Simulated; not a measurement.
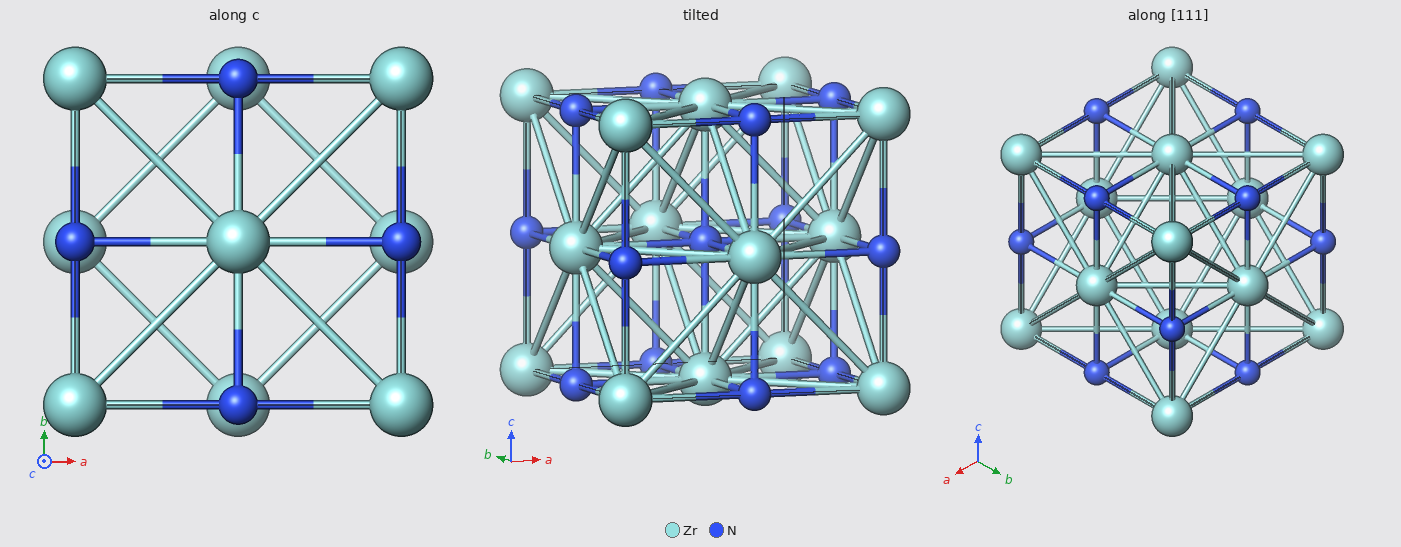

Structure drawing (ball-and-stick), viewed along the c axis, slightly off an axis and along [111]. Lines trace the edges of the conventional unit cell.

Bonding distances used: N–Zr up to 2.82 Å, Zr–Zr up to 3.22 Å (cut-off distances).

Formula?

Answer. ZrN. The cell holds 4 Zr, 4 N, counting shared atoms by their share.

Give the crystal system and centring.

Answer. Face-centred cubic.

Determine the space group.

Answer. Fm-3m (No. 225), with Zr on 4a and N on 4b.

Identify the structure type.

Answer. Rock salt (NaCl type).

The starting point was a structure as deposited in the Crystallography Open Database. The cell was then strained or its atoms displaced on purpose. The atoms were relaxed in a fixed cell with the program, DFT, PBE, plane-wave PAW, scalar-relativistic, frozen cores.

At this level of theory the cell isn't at rest (compressed, at 23 GPa), so its distances can differ from those at equilibrium, the more so the softer the solid.

Cost: the run behind this (2 atoms in its input) needed 26 s of wall time on one thread of Intel Xeon at 2.5 GHz (Skylake/Cascade Lake), with a peak memory of 0.38 GiB. The host was shared with other jobs. The program was a development build.
